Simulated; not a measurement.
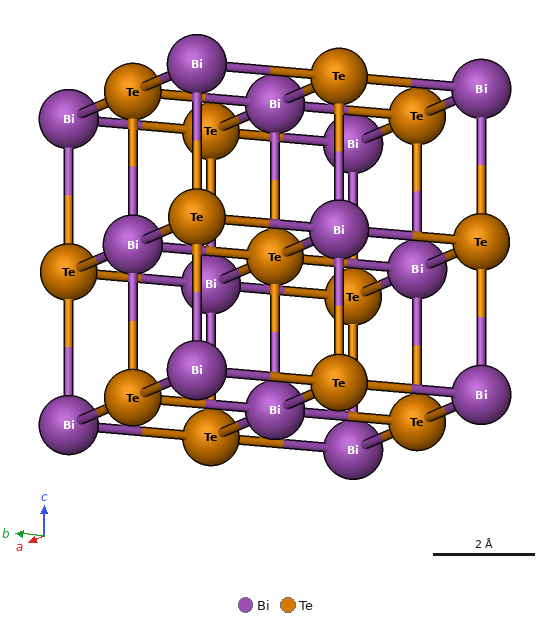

**Figure 1.** The input geometry (ball-and-stick view of the cell 4 times as large as that of the calculation, set on its symmetry axes, seen at an oblique angle). Near neighbours in the crystal (not all of them lie inside the picture): Bi has 6 Te at 3.12 Å; Te has 6 Bi at 3.12 Å.

## Run report: BiTe, elastic-constant calculation (part 1 of 2)

The run: elastic-constant calculation of BiTe (Fm-3m, 2 atoms in the cell). Method and program: DFT PBEsol, scalar-relativistic, plane waves, PAW, no spin polarisation.

The structure derives from an entry of the Crystallography Open Database. It belongs to a series of runs on one base structure; here: elastic constants, atoms relaxed.

### The input
```yaml
crystal:
  lattice:
    - [0.0, 3.118210096, 3.118210096]
    - [3.118210096, 0.0, 3.118210096]
    - [3.118210096, 3.118210096, 0.0]
  atoms:
    - { symbol: Bi, position: [0.0, 0.0, 0.0] }
    - { symbol: Te, position: [0.5, 0.5, 0.5] }
basis:
  ecutwfc: 420
kpoints:
  mp_grid: { grid: [12, 12, 12] }
hamiltonian:
  xc: pbesol
scf:
  occupations: { method: fermi_dirac, width: 0.15 }
output:
  forces: true
  stress: true
  eigenvalues: true
elastic:
  mode: relaxed_ion
  amplitude: 0.005
```

Machine: 1 thread of Intel Xeon (Sapphire Rapids), 32 GiB of memory available, shared host.

Run as:
```bash
dft run input.yaml --threads 1 --pin off --max-ram 3072MiB --backend cpu --events-out ev --progress --plain --runs-dir out
```

### Output
```
band count auto-derived: 21 (N_el = 31.0; filled up to band 16; 20 by the electrons, moments and atoms)
Engine: dft, x86_64-unknown-linux-gnu
Pseudopotentials: kind: paw
Pseudopotential: Bi, paw, valence charge 15, recommended cutoff 420 eV (normal), Bi.paw
Pseudopotential: Te, paw, valence charge 16, recommended cutoff 420 eV (normal), Te.paw
Functional definition: PBEsol
  exchange = pbesol_x
  correlation = pbesol_c
Crystal: 2 atoms, lattice volume = 60.638 Å³
Basis set: ecut = 420 eV, 1243 PW (Γ), exchange–correlation on 60×60×60 points (8 copies of the dense FFT grid, shifted against one another)
Bands: 21, of which v1, the nominal top of the filled ones, is band 16 counted from 1 (15 counted from 0)
Symmetry: 48 space group operations
Space group: Fm-3m (ITA 225), of the structure as read, at distance tolerance 3.9e-5 Å
k-points: 72 of 1728
Non-local potential: Bi, projectors of the file, l = 0: 2, l = 1: 2, l = 2: 2, l = 3: 2
Non-local potential: Te, projectors of the file, l = 0: 2, l = 1: 2, l = 2: 2, l = 3: 2
PAW form: soft (Blöchl's): semilocal exchange-correlation on the pseudo side does not see the compensation charge
PAW frozen core: Bi, regenerated for the run's functional, and the local potential with it (the file was generated under x = pbe(κ = 0.804, μ = 0.2195149727645171), c = pbe(β = 0.06672455060314922))
PAW frozen core: Te, regenerated for the run's functional, and the local potential with it (the file was generated under x = pbe(κ = 0.804, μ = 0.2195149727645171), c = pbe(β = 0.06672455060314922))
PAW one-centre angular grid: Bi, 590 points (default); XC on 64 Gauss nodes
PAW one-centre angular grid: Te, 590 points (default); XC on 64 Gauss nodes
Initial density: superposition of atomic densities (neutral atoms: chi_scale 0, normalization atom), corrected by the library's trained network
Initial wavefunctions: pseudopotential atomic-orbital guess
Functional: x = pbesol(κ = 0.804, μ = 0.12345679012345678), c = pbesol(β = 0.046)
SCF iter   1: F=—  HF=-19143.653682 eV  |F-HF|=—  |Δ(HF+E_count)|=         —  Δρ=1.99e-3  dr2=3.24e-3  ethr=1.77e-3  ⟨swp⟩=6.2  Hψ=7664  notcnv=0
preconditioner: auto → Kerker (q_TF=auto, 2.440 Å⁻¹)  [metal: Δε(μ)=0.037 eV  Ē_g=10.709 eV  σ=0.150 eV  W_gap=0.06  n_scr=14 (ndim 8)  ℏωp=15.8 eV  f_vac=0.003  D(μ)=1.20/eV (n_scr^D=8)]
SCF iter   2: F=—  HF=-19143.651067 eV  |F-HF|=—  |Δ(HF+E_count)|=   2.61e-3  Δρ=1.36e-3  dr2=1.14e-3  ethr=1.05e-5  ⟨swp⟩=2.6  Hψ=3304  notcnv=0
SCF iter   3: F=—  HF=-19143.650933 eV  |F-HF|=—  |Δ(HF+E_count)|=   1.34e-4  Δρ=5.54e-4  dr2=1.32e-4  ethr=3.68e-6  ⟨swp⟩=2.0  Hψ=2638  notcnv=0
SCF iter   4: F=—  HF=-19143.650814 eV  |F-HF|=—  |Δ(HF+E_count)|=   1.20e-4  Δρ=2.20e-4  dr2=2.61e-5  ethr=4.26e-7  ⟨swp⟩=2.0  Hψ=2607  notcnv=0
SCF iter   5: F=—  HF=-19143.650795 eV  |F-HF|=—  |Δ(HF+E_count)|=   1.89e-5  Δρ=3.96e-5  dr2=5.31e-7  ethr=8.41e-8  ⟨swp⟩=2.0  Hψ=2645  notcnv=0
SCF iter   6: F=—  HF=-19143.650788 eV  |F-HF|=—  |Δ(HF+E_count)|=   6.74e-6  Δρ=9.77e-6  dr2=4.53e-8  ethr=1.71e-9  ⟨swp⟩=2.0  Hψ=2674  notcnv=0
SCF iter   7: F=—  HF=-19143.650788 eV  |F-HF|=—  |Δ(HF+E_count)|=  7.28e-10  Δρ=2.38e-6  dr2=4.95e-9  ethr=1.46e-10  ⟨swp⟩=2.0  Hψ=2643  notcnv=0
SCF iter   8: F=—  HF=-19143.650788 eV  |F-HF|=—  |Δ(HF+E_count)|=   2.66e-9  Δρ=9.45e-7  dr2=8.93e-10  ethr=1.60e-11  ⟨swp⟩=2.0  Hψ=1734  notcnv=0
SCF iter   9: F=—  HF=-19143.650788 eV  |F-HF|=—  |Δ(HF+E_count)|=  5.09e-11  Δρ=2.45e-7  dr2=4.54e-11  ethr=2.88e-12  ⟨swp⟩=2.8  Hψ=2651  notcnv=0
SCF iter  10: F=—  HF=-19143.650788 eV  |F-HF|=—  |Δ(HF+E_count)|=  1.46e-11  Δρ=2.58e-8  dr2=4.70e-13  ethr=1.46e-13 (applied; sched 1.00e-12)  ⟨swp⟩=2.2  Hψ=2446  notcnv=0
SCF iter  11: F=-19143.650788 eV  HF=-19143.650788 eV  |F-HF|=3.64e-12  |Δ(HF+E_count)|=    0.00e0  Δρ=4.53e-9  dr2=8.45e-15  ethr=1.00e-12  ⟨swp⟩=5.0  Hψ=5806  notcnv=0
SCF 1 converged in 11 iterations: F = -19143.650788 eV  dr2 = 8.45e-15
  greatest PAW one-centre occupation: 0.998 electrons in one spin orbital (limit 2), on the Te atom at site 1 (counted from 0), in its partial waves of l = 2
Crystal: 2 atoms, lattice volume = 60.032 Å³
Basis set: ecut = 420 eV, 1211 PW (Γ), exchange–correlation on 60×60×60 points (8 copies of the dense FFT grid, shifted against one another)
Symmetry: 16 space group operations
k-points: 163 of 1728
Initial density: handed on by an earlier stage of this run
Initial wavefunctions: those handed on with the density
iter 1 solved again at ethr=2.73e-7 eV; its pass at ethr=3.10e-3 eV (dr2=8.46e-5 eV) is discarded
SCF iter   1: F=—  HF=-19143.628667 eV  |F-HF|=—  |Δ(HF+E_count)|=         —  Δρ=2.93e-4  dr2=7.59e-5  ethr=2.73e-7  ⟨swp⟩=3.5  Hψ=22946  notcnv=0
preconditioner: auto → Kerker (q_TF=auto, 2.444 Å⁻¹)  [metal: Δε(μ)=0.010 eV  Ē_g=10.760 eV  σ=0.150 eV  W_gap=0.02  n_scr=14 (ndim 8)  ℏωp=15.9 eV  f_vac=0.000  D(μ)=1.19/eV (n_scr^D=8)]
SCF iter   2: F=—  HF=-19143.628655 eV  |F-HF|=—  |Δ(HF+E_count)|=   1.20e-5  Δρ=1.96e-4  dr2=3.46e-5  ethr=2.45e-7  ⟨swp⟩=1.0  Hψ=3423  notcnv=0
SCF iter   3: F=—  HF=-19143.628649 eV  |F-HF|=—  |Δ(HF+E_count)|=   5.82e-6  Δρ=3.98e-5  dr2=1.71e-6  ethr=1.12e-7  ⟨swp⟩=1.9  Hψ=3801  notcnv=0
SCF iter   4: F=—  HF=-19143.628655 eV  |F-HF|=—  |Δ(HF+E_count)|=   5.91e-6  Δρ=1.26e-5  dr2=1.40e-7  ethr=5.52e-9  ⟨swp⟩=2.1  Hψ=4476  notcnv=0
SCF iter   5: F=—  HF=-19143.628655 eV  |F-HF|=—  |Δ(HF+E_count)|=   4.69e-8  Δρ=3.33e-6  dr2=6.38e-9  ethr=4.52e-10  ⟨swp⟩=2.8  Hψ=6163  notcnv=0
SCF iter   6: F=—  HF=-19143.628655 eV  |F-HF|=—  |Δ(HF+E_count)|=   3.92e-9  Δρ=1.12e-6  dr2=8.74e-10  ethr=2.06e-11  ⟨swp⟩=2.0  Hψ=5941  notcnv=0
SCF iter   7: F=—  HF=-19143.628655 eV  |F-HF|=—  |Δ(HF+E_count)|=  4.73e-10  Δρ=3.43e-7  dr2=8.14e-11  ethr=2.82e-12  ⟨swp⟩=2.0  Hψ=5973  notcnv=0
SCF iter   8: F=—  HF=-19143.628655 eV  |F-HF|=—  |Δ(HF+E_count)|=  6.55e-11  Δρ=7.83e-8  dr2=4.91e-12  ethr=2.63e-13 (applied; sched 1.00e-12)  ⟨swp⟩=2.0  Hψ=4190  notcnv=0
SCF iter   9: F=—  HF=-19143.628655 eV  |F-HF|=—  |Δ(HF+E_count)|=  7.28e-12  Δρ=1.88e-8  dr2=2.46e-13  ethr=1.58e-14 (applied; sched 1.00e-12)  ⟨swp⟩=2.0  Hψ=4122  notcnv=0
SCF iter  10: F=-19143.628655 eV  HF=-19143.628655 eV  |F-HF|=3.64e-12  |Δ(HF+E_count)|=  7.28e-12  Δρ=3.05e-9  dr2=5.49e-15  ethr=1.00e-12  ⟨swp⟩=5.0  Hψ=11758  notcnv=0
SCF 2 converged in 10 iterations: F = -19143.628655 eV  dr2 = 5.49e-15
Crystal: 2 atoms, lattice volume = 61.245 Å³
iter 1 solved again at ethr=2.16e-9 eV; its pass at ethr=3.10e-3 eV (dr2=6.68e-7 eV) is discarded
SCF iter   1: F=—  HF=-19143.666647 eV  |F-HF|=—  |Δ(HF+E_count)|=         —  Δρ=1.79e-4  dr2=6.96e-7  ethr=2.16e-9  ⟨swp⟩=3.1  Hψ=20370  notcnv=0
preconditioner: auto → Kerker (q_TF=auto, 2.436 Å⁻¹)  [metal: Δε(μ)=0.030 eV  Ē_g=10.668 eV  σ=0.150 eV  W_gap=0.05  n_scr=14 (ndim 8)  ℏωp=15.7 eV  f_vac=0.001  D(μ)=1.23/eV (n_scr^D=8)]
SCF iter   2: F=—  HF=-19143.666686 eV  |F-HF|=—  |Δ(HF+E_count)|=   3.95e-5  Δρ=9.10e-5  dr2=2.10e-7  ethr=2.16e-9  ⟨swp⟩=1.0  Hψ=3426  notcnv=0
SCF iter   3: F=—  HF=-19143.666701 eV  |F-HF|=—  |Δ(HF+E_count)|=   1.48e-5  Δρ=3.51e-6  dr2=4.64e-9  ethr=6.77e-10  ⟨swp⟩=1.1  Hψ=3446  notcnv=0
SCF iter   4: F=—  HF=-19143.666701 eV  |F-HF|=—  |Δ(HF+E_count)|=   1.21e-8  Δρ=1.27e-6  dr2=7.61e-10  ethr=1.50e-11  ⟨swp⟩=2.3  Hψ=5185  notcnv=0
SCF iter   5: F=—  HF=-19143.666701 eV  |F-HF|=—  |Δ(HF+E_count)|=   1.68e-9  Δρ=2.84e-7  dr2=8.56e-11  ethr=2.46e-12  ⟨swp⟩=2.4  Hψ=5618  notcnv=0
SCF iter   6: F=—  HF=-19143.666701 eV  |F-HF|=—  |Δ(HF+E_count)|=  4.00e-11  Δρ=8.26e-8  dr2=8.17e-12  ethr=2.76e-13 (applied; sched 1.00e-12)  ⟨swp⟩=2.1  Hψ=4273  notcnv=0
SCF iter   7: F=—  HF=-19143.666701 eV  |F-HF|=—  |Δ(HF+E_count)|=  7.28e-12  Δρ=1.86e-8  dr2=2.54e-13  ethr=2.64e-14 (applied; sched 1.00e-12)  ⟨swp⟩=2.3  Hψ=4873  notcnv=0
SCF iter   8: F=-19143.666701 eV  HF=-19143.666701 eV  |F-HF|=3.64e-12  |Δ(HF+E_count)|=    0.00e0  Δρ=4.88e-9  dr2=1.75e-14  ethr=1.00e-12  ⟨swp⟩=5.0  Hψ=12652  notcnv=0
SCF 3 converged in 8 iterations: F = -19143.666701 eV  dr2 = 1.75e-14
Crystal: 2 atoms, lattice volume = 60.941 Å³
SCF iter   1: F=—  HF=-19143.659474 eV  |F-HF|=—  |Δ(HF+E_count)|=         —  Δρ=5.62e-5  dr2=3.98e-8  ethr=1.00e-12  ⟨swp⟩=10.2  Hψ=26468  notcnv=0
preconditioner: auto → Kerker (q_TF=auto, 2.438 Å⁻¹)  [metal: Δε(μ)=0.023 eV  Ē_g=10.691 eV  σ=0.150 eV  W_gap=0.04  n_scr=14 (ndim 8)  ℏωp=15.8 eV  f_vac=0.001  D(μ)=1.22/eV (n_scr^D=8)]
SCF iter   2: F=—  HF=-19143.659479 eV  |F-HF|=—  |Δ(HF+E_count)|=   4.85e-6  Δρ=2.85e-5  dr2=1.02e-8  ethr=1.00e-12  ⟨swp⟩=2.0  Hψ=5616  notcnv=0
SCF iter   3: F=—  HF=-19143.659481 eV  |F-HF|=—  |Δ(HF+E_count)|=   1.67e-6  Δρ=4.23e-8  dr2=1.48e-12  ethr=1.00e-12  ⟨swp⟩=2.0  Hψ=4041  notcnv=0
SCF iter   4: F=—  HF=-19143.659481 eV  |F-HF|=—  |Δ(HF+E_count)|=  7.28e-12  Δρ=1.90e-8  dr2=3.41e-13  ethr=1.00e-12  ⟨swp⟩=5.9  Hψ=14092  notcnv=0
SCF iter   5: F=-19143.659481 eV  HF=-19143.659481 eV  |F-HF|=3.64e-12  |Δ(HF+E_count)|=  1.09e-11  Δρ=5.88e-9  dr2=3.64e-14  ethr=1.00e-12  ⟨swp⟩=5.0  Hψ=11547  notcnv=0
SCF 4 converged in 5 iterations: F = -19143.659481 eV  dr2 = 3.64e-14
Crystal: 2 atoms, lattice volume = 60.335 Å³
Basis set: ecut = 420 eV, 1235 PW (Γ), exchange–correlation on 60×60×60 points (8 copies of the dense FFT grid, shifted against one another)
SCF iter   1: F=—  HF=-19143.640538 eV  |F-HF|=—  |Δ(HF+E_count)|=         —  Δρ=2.93e-5  dr2=1.08e-8  ethr=1.00e-12  ⟨swp⟩=10.5  Hψ=26159  notcnv=0
preconditioner: auto → Kerker (q_TF=auto, 2.442 Å⁻¹)  [metal: Δε(μ)=0.011 eV  Ē_g=10.736 eV  σ=0.150 eV  W_gap=0.02  n_scr=14 (ndim 8)  ℏωp=15.9 eV  f_vac=0.001  D(μ)=1.20/eV (n_scr^D=8)]
SCF iter   2: F=—  HF=-19143.640539 eV  |F-HF|=—  |Δ(HF+E_count)|=   1.17e-6  Δρ=1.48e-5  dr2=2.78e-9  ethr=1.00e-12  ⟨swp⟩=1.7  Hψ=4882  notcnv=0
SCF iter   3: F=—  HF=-19143.640540 eV  |F-HF|=—  |Δ(HF+E_count)|=   4.05e-7  Δρ=4.44e-8  dr2=1.68e-12  ethr=1.00e-12  ⟨swp⟩=1.0  Hψ=3423  notcnv=0
SCF iter   4: F=—  HF=-19143.640540 eV  |F-HF|=—  |Δ(HF+E_count)|=  7.28e-12  Δρ=1.81e-8  dr2=2.99e-13  ethr=1.00e-12  ⟨swp⟩=6.0  Hψ=14334  notcnv=0
SCF iter   5: F=-19143.640540 eV  HF=-19143.640540 eV  |F-HF|=7.28e-12  |Δ(HF+E_count)|=  3.64e-12  Δρ=4.54e-9  dr2=1.87e-14  ethr=1.00e-12  ⟨swp⟩=4.7  Hψ=11137  notcnv=0
SCF 5 converged in 5 iterations: F = -19143.640540 eV  dr2 = 1.87e-14
Crystal: 2 atoms, lattice volume = 60.637 Å³
Basis set: ecut = 420 eV, 1239 PW (Γ), exchange–correlation on 60×60×60 points (8 copies of the dense FFT grid, shifted against one another)
Symmetry: 8 space group operations
k-points: 280 of 1728
iter 1 solved again at ethr=3.69e-8 eV; its pass at ethr=3.10e-3 eV (dr2=1.15e-5 eV) is discarded
```

Timing: the PBEsol elastic-constant run behind this (2 atoms in its input) took 80 s of wall time on one thread of Intel Xeon Platinum 8488C (Sapphire Rapids). The machine was shared, so the time is rough. The program was a development build.
